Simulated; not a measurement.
# Magnetic order in a calculation of AlFe

AlFe, cubic, space group Pm3̄m (No. 221). Collinear spins, PBE. Arrows show the moments; their direction in space is only a way to draw them. Other atoms are drawn small. Thin lines mark a cell that repeats in the calculation.

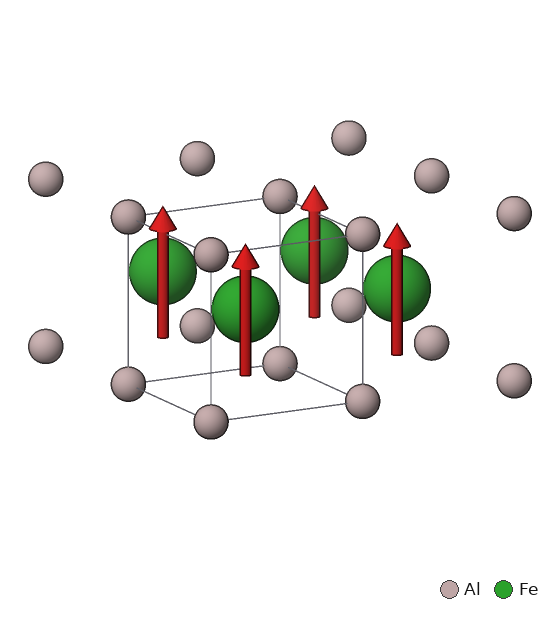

The Fe atoms carry 0.77 μB each, as the program attributes them to the atoms. The cell that ran holds one such atom, so the moments of all Fe atoms are parallel by construction. One run doesn't tell whether another order has a lower energy.

Measured cost: 2.9 s on 2 threads of Arm Neoverse V2, shared host (SCF, PBE, spin-polarised, AlFe, 2 atoms, k-mesh 12×12×12, cutoff 420 eV).
